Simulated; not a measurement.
**Cs3Sb: structure types compared**

Aim: relax 2 candidate structures of Cs3Sb by the same steps and rank them by energy.

Computed with an electronic-structure code (DFT PBE, scalar-relativistic, plane waves, PAW, unless a step's input says otherwise).

## Step 1: The system as given

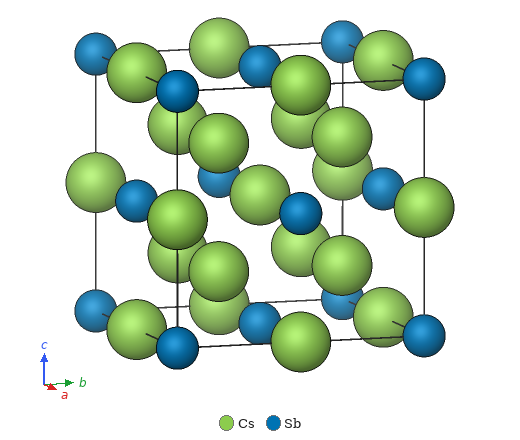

The starting structure, seen slightly off an axis (caesium green, antimony blue). Atoms on the faces are drawn again on the opposite ones. The cell drawn here is the conventional one.

Coordinates:

```cif
data_structure
_symmetry_space_group_name_H-M 'Fm-3m'
_symmetry_Int_Tables_number 225
_cell_length_a 9.2456
_cell_length_b 9.2456
_cell_length_c 9.2456
_cell_angle_alpha 90.000
_cell_angle_beta 90.000
_cell_angle_gamma 90.000
_cell_volume 790.31
loop_
_atom_site_label
_atom_site_type_symbol
_atom_site_symmetry_multiplicity
_atom_site_Wyckoff_symbol
_atom_site_fract_x
_atom_site_fract_y
_atom_site_fract_z
_atom_site_occupancy
Cs1 Cs 8 c 0.25000 0.25000 0.75000 1
Cs2 Cs 4 b 0.50000 0.00000 0.00000 1
Sb1 Sb 4 a 0.00000 0.00000 0.00000 1
```

This is candidate A: structure listed in a database for this formula (Fm-3m, No. 225).

## Step 2: Probe: one point at the start (candidate A)

File input.yaml:

```yaml
crystal:
  lattice:
    - [0.0, 4.6227803162, 4.6227803162]
    - [4.6227803162, 0.0, 4.6227803162]
    - [4.6227803162, 4.6227803162, 0.0]
  atoms:
    - { symbol: Cs, position: [0.75, 0.75, 0.75] }
    - { symbol: Cs, position: [0.25, 0.25, 0.25] }
    - { symbol: Cs, position: [0.5, 0.5, 0.5] }
    - { symbol: Sb, position: [0.0, 0.0, 0.0] }
basis:
  ecutwfc: 420
kpoints:
  mp_grid: { grid: [4, 4, 4] }
hamiltonian:
  xc: pbe
scf:
  occupations: { method: gaussian, width: 0.1 }
  lower_state_search: "off"
output:
  forces: true
  stress: true
  eigenvalues: true
```

Run with:

```bash
> dft run input.yaml --threads 1 --pin off --max-ram 2560MiB --backend cpu --events-out ev --progress --plain --runs-dir out
```

What it wrote, shortened:

```text
Warning: RAYON_NUM_THREADS=1 ignored (pool sized by the plan → 1); use --threads N
[...]
Pseudopotentials: kind: paw
Pseudopotential: Cs, paw, valence charge 9, recommended cutoff 420 eV (normal), Cs.paw
Pseudopotential: Sb, paw, valence charge 15, recommended cutoff 420 eV (normal), Sb.paw
Functional definition: PBE
[...]
Crystal: 4 atoms, lattice volume = 197.579 Å³
Basis set: ecut = 420 eV, 3839 PW (Γ), exchange–correlation on 90×90×90 points (8 copies of the dense FFT grid, shifted against one another)
Bands: 26, of which v1, the nominal top of the filled ones, is band 21 counted from 1 (20 counted from 0)
Symmetry: 48 space group operations
Space group: Fm-3m (ITA 225), of the structure as read, at distance tolerance 5.8e-5 Å
[...]
SCF converged after 6 iterations
Free energy (F): -23498.142418 eV
[...]
E sigma→0 (E₀):  -23498.142418 eV
Entropy (-TS):   -0.000000 eV (-0.000 meV/atom)
Fermi energy:    6.391734 eV
[...]
--- Forces (eV/Å), atoms counted from 1 ---
  atom   1  Cs     0.00000000    -0.00000000     0.00000000
  atom   2  Cs     0.00000000     0.00000000     0.00000000
  atom   3  Cs     0.00000000    -0.00000000    -0.00000000
  atom   4  Sb    -0.00000000     0.00000000     0.00000000
[...]
--- Stress (GPa, compression-positive) ---
        0.305255       0.000000       0.000000
        0.000000       0.305255       0.000000
       -0.000000       0.000000       0.305255
  P = ⅓ Tr σ = 0.3053 GPa (3.053 kbar)
--- Band table (eV; the first three rows and the last of 8) ---
[... band rows left out ...]
[...]
```

Run time: 2.1 s. Hardware: 1 thread of Intel Xeon Platinum 8488C (Sapphire Rapids), shared host; peak memory 0.48 GiB.

From the probe: pressure 0.3 GPa, largest force 0.00 eV/Å, gap on this mesh 0.72 eV. The gap decides the next run's mesh: 6×6×6 points and a smearing of 0.02 eV.

## Step 3: Full relaxation (candidate A)

Changes to input.yaml since step 2:

```diff
@@ -13,3 +13,3 @@
 kpoints:
-  mp_grid: { grid: [4, 4, 4] }
+  mp_grid: { grid: [6, 6, 6] }
 hamiltonian:
@@ -17,4 +17,3 @@
 scf:
-  occupations: { method: gaussian, width: 0.1 }
-  lower_state_search: "off"
+  occupations: { method: gaussian, width: 0.02 }
 output:
@@ -23 +22,6 @@
   eigenvalues: true
+relax:
+  adjacent_minimum: "off"
+  f_tol: 0.01
+  max_steps: 80
+  cell: { stress_tol: 0.05 }
```

Run with:

```bash
> dft run input.yaml --threads 1 --pin off --max-ram 2560MiB --backend cpu --events-out ev --progress --plain --runs-dir out
```

What it wrote:

```text
Warning: RAYON_NUM_THREADS=1 ignored (pool sized by the plan → 1); use --threads N
Engine: dft, x86_64-unknown-linux-gnu
Pseudopotentials: kind: paw
Pseudopotential: Cs, paw, valence charge 9, recommended cutoff 420 eV (normal), Cs.paw
Pseudopotential: Sb, paw, valence charge 15, recommended cutoff 420 eV (normal), Sb.paw
Functional definition: PBE
  parameter kappa = 0.804
  parameter beta = 0.06672455060314922
  exchange = pbe_x(kappa = kappa, mu = beta*pi^2/3)
  correlation = pbe_c(beta = beta)
Crystal: 4 atoms, lattice volume = 197.579 Å³
Basis set: ecut = 420 eV, 3839 PW (Γ), exchange–correlation on 90×90×90 points (8 copies of the dense FFT grid, shifted against one another)
Bands: 26, of which v1, the nominal top of the filled ones, is band 21 counted from 1 (20 counted from 0)
Symmetry: 48 space group operations
Space group: Fm-3m (ITA 225), of the structure as read, at distance tolerance 5.8e-5 Å
k-points: 16 of 216
Non-local potential: Cs, projectors of the file, l = 0: 3, l = 1: 2, l = 2: 2, l = 3: 2
Non-local potential: Sb, projectors of the file, l = 0: 2, l = 1: 2, l = 2: 2, l = 3: 2
PAW form: soft (Blöchl's): semilocal exchange-correlation on the pseudo side does not see the compensation charge
PAW one-centre angular grid: Cs, 194 points (default); XC on 64 Gauss nodes
PAW one-centre angular grid: Sb, 590 points (default); XC on 64 Gauss nodes
Initial density: superposition of atomic densities (neutral atoms: chi_scale 0, normalization atom), corrected by the library's trained network
Initial wavefunctions: pseudopotential atomic-orbital guess
Functional: x = pbe(κ = 0.804, μ = 0.2195149727645171), c = pbe(β = 0.06672455060314922)
SCF iter   1: F=—  HF=-23498.142978 eV  |F-HF|=—  |Δ(HF+E_count)|=         —  Δρ=9.77e-4  dr2=3.52e-3  ethr=1.77e-3  ⟨swp⟩=10.8  Hψ=2288  notcnv=0
preconditioner: auto → Resta (q_TF=auto, 2.108 Å⁻¹)  ε∞=2.9  [insulator: Δε(μ)=0.718 eV  Ē_g=9.716 eV  σ=0.020 eV  W_gap=1.00  n_scr=26 (ndim 8)  ℏωp=13.5 eV  f_vac=0.000  D(μ)=0.00/eV (n_scr^D=0)  ε∞_Penn≈2.9]
SCF iter   2: F=—  HF=-23498.144419 eV  |F-HF|=—  |Δ(HF+E_count)|=   1.44e-3  Δρ=4.95e-4  dr2=6.81e-4  ethr=8.38e-6  ⟨swp⟩=3.3  Hψ=1039  notcnv=0  defer=15
SCF iter   3: F=—  HF=-23498.144455 eV  |F-HF|=—  |Δ(HF+E_count)|=   3.61e-5  Δρ=2.63e-4  dr2=1.66e-4  ethr=1.62e-6  ⟨swp⟩=2.0  Hψ=446  notcnv=0  defer=16
SCF iter   4: F=—  HF=-23498.144531 eV  |F-HF|=—  |Δ(HF+E_count)|=   7.60e-5  Δρ=6.02e-5  dr2=1.50e-5  ethr=3.95e-7  ⟨swp⟩=2.0  Hψ=656  notcnv=0  defer=16
SCF iter   5: F=—  HF=-23498.144576 eV  |F-HF|=—  |Δ(HF+E_count)|=   4.48e-5  Δρ=1.33e-5  dr2=5.06e-7  ethr=3.56e-8  ⟨swp⟩=2.3  Hψ=717  notcnv=0  defer=16
SCF iter   6: F=-23498.144576 eV  HF=-23498.144576 eV  |F-HF|=1.35e-8  |Δ(HF+E_count)|=   5.81e-8  Δρ=3.00e-6  dr2=4.10e-8  ethr=2.38e-10  ⟨swp⟩=10.6  Hψ=2276  notcnv=0
SCF 1 converged in 6 iterations: F = -23498.144576 eV  dr2 = 4.10e-8
relax step   1: F+E_penalty+E_count = -23498.14457603 eV  Δ(F+E_penalty+E_count) = +0.000e0 eV  max|allowed force component| = 1.041e-17 eV/Å  Δτ_max = 0.0000 Å  P = +0.306 GPa  Ω = 197.579 Å³  (6 SCF iters, dr2 threshold 1.00e-7 eV, accepted)
Crystal: 4 atoms, lattice volume = 199.441 Å³
Initial density: handed on by an earlier stage of this run
Initial wavefunctions: those handed on with the density
iter 1 solved again at ethr=1.15e-7 eV; its pass at ethr=3.10e-3 eV (dr2=4.83e-5 eV) is discarded
SCF iter   1: F=—  HF=-23498.147534 eV  |F-HF|=—  |Δ(HF+E_count)|=         —  Δρ=1.99e-4  dr2=1.80e-4  ethr=1.15e-7  ⟨swp⟩=3.8  Hψ=2652  notcnv=0
eigensolver tolerance schedule calibrated: the retry pair's looser diagonalisation under-reported the residual by θ = 0.73 (0.17/decade); ethr = c·dr2/N_el runs at the constant in force after the calibration composes with the one it found (an armed cap, an earlier calibration), c = 3.7e-2
preconditioner: auto → Resta (q_TF=auto, 2.104 Å⁻¹)  ε∞=2.9  [insulator: Δε(μ)=0.693 eV  Ē_g=9.709 eV  σ=0.020 eV  W_gap=1.00  n_scr=26 (ndim 8)  ℏωp=13.4 eV  f_vac=0.000  D(μ)=0.00/eV (n_scr^D=0)  ε∞_Penn≈2.9]
SCF iter   2: F=—  HF=-23498.147490 eV  |F-HF|=—  |Δ(HF+E_count)|=   4.34e-5  Δρ=8.17e-5  dr2=1.46e-5  ethr=1.15e-7  ⟨swp⟩=2.5  Hψ=764  notcnv=0
SCF iter   3: F=—  HF=-23498.147490 eV  |F-HF|=—  |Δ(HF+E_count)|=   2.52e-7  Δρ=3.38e-5  dr2=2.86e-6  ethr=1.27e-8  ⟨swp⟩=2.0  Hψ=624  notcnv=0
SCF iter   4: F=-23498.147491 eV  HF=-23498.147491 eV  |F-HF|=5.10e-8  |Δ(HF+E_count)|=   5.88e-7  Δρ=4.98e-6  dr2=7.45e-8  ethr=2.04e-10  ⟨swp⟩=3.8  Hψ=1909  notcnv=0
SCF 2 converged in 4 iterations: F = -23498.147491 eV  dr2 = 7.45e-8
relax step   2: F+E_penalty+E_count = -23498.14749073 eV  Δ(F+E_penalty+E_count) = -2.915e-3 eV  max|allowed force component| = 3.123e-17 eV/Å  Δτ_max = 0.0000 Å  P = +0.206 GPa  Ω = 199.441 Å³  energy of the carried Pulay correction = -5.647e-5 eV  (4 SCF iters, dr2 threshold 2.34e-7 eV, accepted)
Crystal: 4 atoms, lattice volume = 203.360 Å³
Basis set: ecut = 420 eV, 3943 PW (Γ), exchange–correlation on 90×90×90 points (8 copies of the dense FFT grid, shifted against one another)
iter 1 solved again at ethr=1.29e-6 eV; its pass at ethr=3.10e-3 eV (dr2=5.43e-4 eV) is discarded
SCF iter   1: F=—  HF=-23498.150109 eV  |F-HF|=—  |Δ(HF+E_count)|=         —  Δρ=4.13e-4  dr2=7.90e-4  ethr=1.29e-6  ⟨swp⟩=2.9  Hψ=2689  notcnv=0
preconditioner: auto → Resta (q_TF=auto, 2.098 Å⁻¹)  ε∞=2.9  [insulator: Δε(μ)=0.637 eV  Ē_g=9.697 eV  σ=0.020 eV  W_gap=1.00  n_scr=26 (ndim 8)  ℏωp=13.3 eV  f_vac=0.000  D(μ)=0.00/eV (n_scr^D=0)  ε∞_Penn≈2.9]
SCF iter   2: F=—  HF=-23498.149927 eV  |F-HF|=—  |Δ(HF+E_count)|=   1.82e-4  Δρ=1.69e-4  dr2=6.37e-5  ethr=1.29e-6  ⟨swp⟩=2.0  Hψ=752  notcnv=0
SCF iter   3: F=—  HF=-23498.149968 eV  |F-HF|=—  |Δ(HF+E_count)|=   4.11e-5  Δρ=7.14e-5  dr2=1.33e-5  ethr=1.52e-7  ⟨swp⟩=2.4  Hψ=553  notcnv=0
SCF iter   4: F=—  HF=-23498.149971 eV  |F-HF|=—  |Δ(HF+E_count)|=   3.28e-6  Δρ=1.07e-5  dr2=3.31e-7  ethr=3.17e-8  ⟨swp⟩=2.0  Hψ=623  notcnv=0
SCF iter   5: F=-23498.149971 eV  HF=-23498.149971 eV  |F-HF|=1.23e-8  |Δ(HF+E_count)|=   3.05e-7  Δρ=2.30e-6  dr2=1.12e-8  ethr=2.52e-10  ⟨swp⟩=7.4  Hψ=1981  notcnv=0
SCF 3 converged in 5 iterations: F = -23498.149971 eV  dr2 = 1.12e-8
relax step   3: F+E_penalty+E_count = -23498.14997133 eV  Δ(F+E_penalty+E_count) = -2.481e-3 eV  max|allowed force component| = 1.677e-17 eV/Å  Δτ_max = 0.0000 Å  P = +0.010 GPa  Ω = 203.360 Å³  energy of the carried Pulay correction = -1.736e-4 eV  (5 SCF iters, dr2 threshold 1.06e-7 eV, accepted)
Initial wavefunctions: pseudopotential atomic-orbital guess (no wavefunctions were taken with the density)
iter 1 solved again at ethr=3.90e-6 eV; its pass at ethr=3.10e-3 eV (dr2=1.64e-3 eV) is discarded
SCF iter   1: F=—  HF=-23498.150185 eV  |F-HF|=—  |Δ(HF+E_count)|=         —  Δρ=1.03e-5  dr2=6.01e-8  ethr=3.90e-6  ⟨swp⟩=3.0  Hψ=3172  notcnv=0
eigensolver tolerance schedule: the retry pair's looser diagonalisation over-reported the residual by 27252.82 of it (diagonalisation noise at an unbounded share of the residual, at the tolerance the schedule requests for it); recorded, not acted on — ethr = c·dr2/N_el stays at c = 1.0e-1
preconditioner: auto → Resta (q_TF=auto, 2.098 Å⁻¹)  ε∞=2.9  [insulator: Δε(μ)=0.626 eV  Ē_g=9.691 eV  σ=0.020 eV  W_gap=1.00  n_scr=26 (ndim 8)  ℏωp=13.3 eV  f_vac=0.000  D(μ)=0.00/eV (n_scr^D=0)  ε∞_Penn≈2.9]
SCF iter   2: F=—  HF=-23498.150131 eV  |F-HF|=—  |Δ(HF+E_count)|=   5.39e-5  Δρ=5.24e-6  dr2=2.03e-8  ethr=1.43e-10  ⟨swp⟩=4.2  Hψ=1145  notcnv=0
SCF iter   3: F=—  HF=-23498.150131 eV  |F-HF|=—  |Δ(HF+E_count)|=   6.59e-8  Δρ=2.70e-6  dr2=3.80e-9  ethr=4.83e-11  ⟨swp⟩=2.0  Hψ=464  notcnv=0
SCF iter   4: F=—  HF=-23498.150131 eV  |F-HF|=—  |Δ(HF+E_count)|=   2.75e-8  Δρ=2.84e-7  dr2=2.02e-10  ethr=9.06e-12  ⟨swp⟩=2.0  Hψ=624  notcnv=0
SCF iter   5: F=—  HF=-23498.150131 eV  |F-HF|=—  |Δ(HF+E_count)|=  2.00e-10  Δρ=1.82e-7  dr2=8.36e-11  ethr=1.00e-12  ⟨swp⟩=5.2  Hψ=1541  notcnv=0
SCF iter   6: F=-23498.150131 eV  HF=-23498.150131 eV  |F-HF|=7.28e-12  |Δ(HF+E_count)|=  5.09e-11  Δρ=4.91e-8  dr2=2.99e-12  ethr=1.00e-12  ⟨swp⟩=4.6  Hψ=1426  notcnv=0
SCF 4 converged in 6 iterations: F = -23498.150131 eV  dr2 = 2.99e-12
relax step   4: F+E_penalty+E_count = -23498.15013127 eV  Δ(F+E_penalty+E_count) = -1.599e-4 eV  max|allowed force component| = 2.024e-17 eV/Å  Δτ_max = 0.0000 Å  P = +0.010 GPa  Ω = 203.360 Å³  stress off target by 9.55e-3 GPa  SCF on the basis re-selected at this cell (its energy is not comparable with the rows above)  (6 SCF iters)
basis re-selected at this cell: Δ(F+E_penalty+E_count) = -1.599e-4 eV, ΔP = -0.001 GPa vs the last step (what re-selecting the basis moved, of the pressure what is left beyond the Pulay correction that the steps carried, after the strain that the cell walked since its last selection, with what the two solves' SCF thresholds leave and, on support functions, any second-order correction that the steps lacked; it is no measure of the basis error at this ecutwfc). This SCF's stress stands 9.55e-3 GPa from its target on what of the cell is left free (relax.cell.stress_tol is 5.00e-2 GPa) and its largest allowed force component is 2.02e-17 eV/Å (relax.f_tol is 1.00e-2 eV/Å): within both
SCF converged after 6 iterations
Free energy (F): -23498.150131 eV
Harris-Foulkes:  -23498.150131 eV  (|F-HF|=7.28e-12)
Internal energy: -23498.150131 eV  (E = F + TS)
E sigma→0 (E₀):  -23498.150131 eV
Fermi energy:    6.090660 eV
--- Per-component energies (eV) ---
  E_band       = -357.678017
  E_kinetic    = 633.852912
  E_local      = -2779.334795  (includes V_loc(G=0)·N_el)
  E_nonlocal   = 453.179826
  E_hartree    = 1184.545947
  E_xc         = -661.363134
  E_vxc        = -475.753993  (∫ρ·V_xc dr)
  E_paw        = -19776.588073  (= ΣΔE_a)
  E_vpaw       = -558.713931  (= ΣTr[D̂ρ^β])
  E_aug_tail   = -0.000006  (compensation charges beyond the density's cutoff)
  E_ewald      = -2552.442810
  E_smearing   = -0.000000  (= −TS)
  E_closure    = 0.000000  (closes the sum)
  Σ components = -23498.150131   (vs F -23498.150131, Δ=0.00e0)
--- Forces (eV/Å), atoms counted from 1 ---
  atom   1  Cs    -0.00000000    -0.00000000     0.00000000
  atom   2  Cs     0.00000000     0.00000000    -0.00000000
  atom   3  Cs     0.00000000    -0.00000000    -0.00000000
  atom   4  Sb    -0.00000000     0.00000000     0.00000000
  max |Σ_I F_I| component: 4.63e-18 eV/Å
--- Stress (GPa, compression-positive) ---
        0.009547      -0.000000      -0.000000
       -0.000000       0.009547      -0.000000
       -0.000000      -0.000000       0.009547
  P = ⅓ Tr σ = 0.0095 GPa (0.095 kbar)
--- Band table (eV; the first three rows and the last of 16) ---
  k-point 0: bands = ["-21.2894", "-21.2894", "-21.2894", "-21.2861", "-21.2861", "-17.7292", "-16.8066", "-16.7708", "-4.6526", "-4.6526", "-4.6526", "-3.8159", "-3.8159", "-3.8159", "-3.4593", "-3.4593", "-3.4593", "-1.4223", "5.4177", "5.4177", "5.4177", "6.4032", "7.0075", "7.0075", "8.9143", "8.9143"]
  k-point 1: bands = ["-21.2894", "-21.2894", "-21.2894", "-21.2861", "-21.2861", "-17.7267", "-16.8063", "-16.7742", "-4.6682", "-4.6682", "-4.6662", "-3.7890", "-3.7890", "-3.7577", "-3.5352", "-3.4696", "-3.4696", "-1.3604", "5.1417", "5.3853", "5.3853", "7.0639", "7.3026", "7.3026", "8.5334", "8.8110"]
  k-point 2: bands = ["-21.2894", "-21.2894", "-21.2894", "-21.2861", "-21.2861", "-17.7215", "-16.8034", "-16.7834", "-4.6972", "-4.6972", "-4.6852", "-3.7347", "-3.7347", "-3.6859", "-3.6325", "-3.4931", "-3.4931", "-1.2650", "5.0109", "5.3588", "5.3588", "7.9329", "7.9996", "7.9996", "8.2068", "8.6614"]
  k-point 15: bands = ["-21.2894", "-21.2894", "-21.2894", "-21.2861", "-21.2861", "-17.7155", "-16.8016", "-16.7924", "-4.8079", "-4.7368", "-4.6244", "-3.9091", "-3.6373", "-3.5701", "-3.5457", "-3.5221", "-3.5031", "-1.2032", "5.1297", "5.4854", "5.6462", "7.3427", "7.4855", "8.1887", "8.4450", "8.5925"]
--- Relaxed structure (3 steps of the walk, 3 accepted, 1 SCFs on fresh bases) ---
  F+E_penalty+E_count = -23498.15013127 eV   max|allowed force component| = 2.024e-17 eV/Å   (the final SCF, on the basis selected at the relaxed cell)
  cell:  # Å, volume = 203.3605 Å³
    - [-2.054071850761035e-34, 4.667441123416289, 4.667441123416289]
    - [4.667441123416289, -5.300530793716442e-35, 4.667441123416289]
    - [4.667441123416289, 4.667441123416289, 4.581241991126744e-34]
  atoms:
    - { symbol: Cs, position: [0.75, 0.75, 0.75] }
    - { symbol: Cs, position: [0.25, 0.25, 0.25] }
    - { symbol: Cs, position: [0.5, 0.5, 0.5] }
    - { symbol: Sb, position: [1.394148813761086e-35, -5.864104543485347e-35, -2.5007883390811707e-35] }
```

It took 15 s on 1 thread of Intel Xeon Platinum 8488C (Sapphire Rapids), shared host; peak memory 0.53 GiB.

The steps of the relaxation:

```csv
step,E - E(step 1) (eV/cell),largest force component (eV/Å),pressure (GPa),volume (Å³)
1,0.0000,0.0000,0.31,197.58
2,-0.0029,0.0000,0.21,199.44
3,-0.0054,0.0000,0.01,203.36
4,-0.0056,0.0000,0.01,203.36
```

Step 1 is the start. Step 4 repeats the geometry before it on a plane-wave basis chosen anew for that cell, so its energy need not be comparable with the rows above.

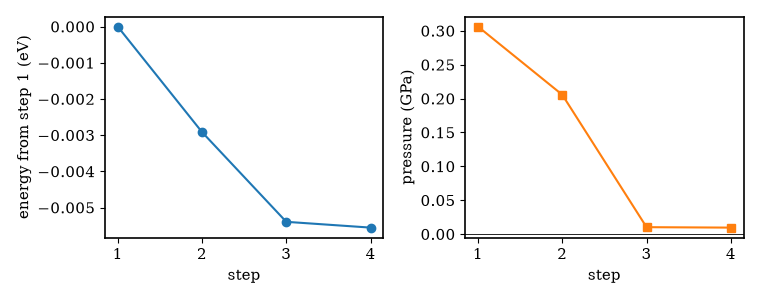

Energy and pressure along the relaxation.

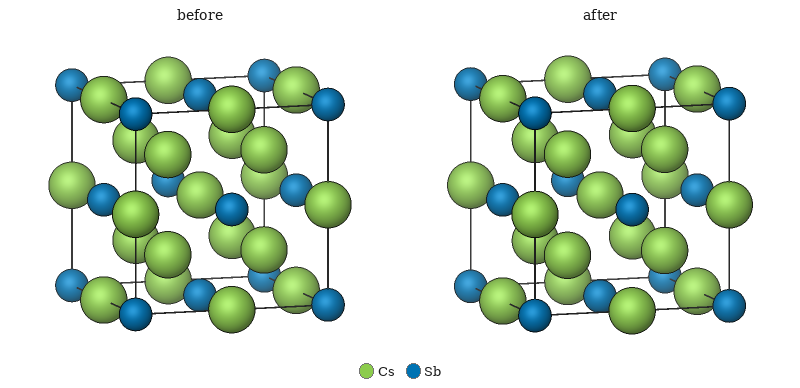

The structure before (left) and after (right) the relaxation, drawn at the same scale. The change is too small to see at this scale.

Lengths and angles in the start's conventional setting:

|  | before | after | change |
| --- | --- | --- | --- |
| a (Å) | 9.246 | 9.335 | +1.0 % |
| b (Å) | 9.246 | 9.335 | +1.0 % |
| c (Å) | 9.246 | 9.335 | +1.0 % |
| volume (Å³/atom) | 49.39 | 50.84 | +2.9 % |
| shortest distance (Å) | 4.003 | 4.042 | +1.0 % |
| space group (0.01 Å) | Fm-3m | Fm-3m | same |

The run keeps the 48 symmetry operations of the start, so it could not have lowered the symmetry.

## Step 4: Changed: xc revpbe, occupations.width 0.1

Changes to input.yaml since step 3:

```diff
@@ -15,9 +15,9 @@
 hamiltonian:
-  xc: pbe
+  xc: revpbe
 scf:
-  occupations: { method: gaussian, width: 0.02 }
+  occupations: { method: gaussian, width: 0.1 }
 output:
   forces: true
+  eigenvalues: true
   stress: true
-  eigenvalues: true
 relax:
```

Run with:

```bash
> dft run input.yaml --threads 1 --pin off --max-ram 2560MiB --backend cpu --events-out ev --progress --plain --runs-dir out
```

What it wrote, shortened:

```text
Warning: RAYON_NUM_THREADS=1 ignored (pool sized by the plan → 1); use --threads N
[...]
Pseudopotentials: kind: paw
Pseudopotential: Cs, paw, valence charge 9, recommended cutoff 420 eV (normal), Cs.paw
Pseudopotential: Sb, paw, valence charge 15, recommended cutoff 420 eV (normal), Sb.paw
Functional definition: revPBE
[...]
Crystal: 4 atoms, lattice volume = 197.579 Å³
[...]
  cell:  # Å, volume = 219.6705 Å³
    - [-1.6241498354854693e-34, 4.789026592637507, 4.789026592637507]
    - [4.789026592637507, 4.877852411206874e-34, 4.789026592637507]
    - [4.789026592637507, 4.789026592637507, 3.557097320120374e-35]
  atoms:
    - { symbol: Cs, position: [0.7499999999999999, 0.7499999999999999, 0.7499999999999999] }
    - { symbol: Cs, position: [0.25, 0.25, 0.25] }
    - { symbol: Cs, position: [0.5, 0.5, 0.5] }
    - { symbol: Sb, position: [2.8689900929100944e-35, 5.653219192765648e-35, 7.40946696885573e-35] }
```

It took 19 s on 1 thread of Intel Xeon Platinum 8488C (Sapphire Rapids), shared host; peak memory 0.55 GiB.

| run | ending | energy change | pressure (GPa) | gap (eV) | force (eV/Å) | cycles | time |
| --- | --- | --- | --- | --- | --- | --- | --- |
| step 3 | converged | - | 0.0 | 0.63 | 0.00 | - | 15 s |
| variant | converged | not comparable | 0.0 | 0.54 | 0.00 | - | 19 s |

Total energies don't compare across a change of functional; the gap on the mesh goes from 0.63 to 0.54 eV and the final volume goes from 203.36 to 219.67 Å³. The smearing changed too.

## Step 5: Candidate B: TiAl3 (D0_22) type (I4/mmm, No. 139)

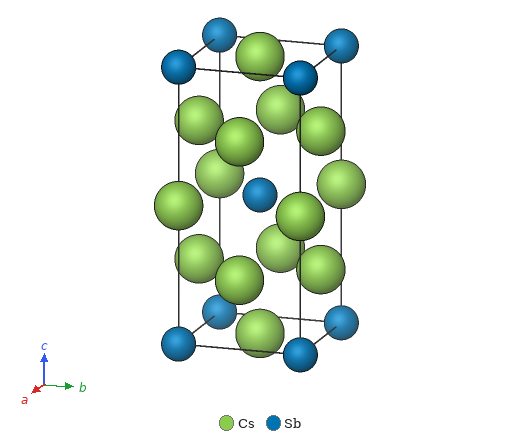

The start of candidate B, seen slightly off an axis (caesium green, antimony blue); 1×1×1 cells, with atoms on the faces drawn twice.

```
CELL_PARAMETERS angstrom
-2.80974 2.80974 6.27631
2.80974 -2.80974 6.27631
2.80974 2.80974 -6.27631
ATOMIC_POSITIONS crystal
Cs 0.50000 0.50000 0.00000
Cs 0.25000 0.75000 0.50000
Cs 0.75000 0.25000 0.50000
Sb 0.00000 0.00000 0.00000
```

(Continued in part 2 of 2.)
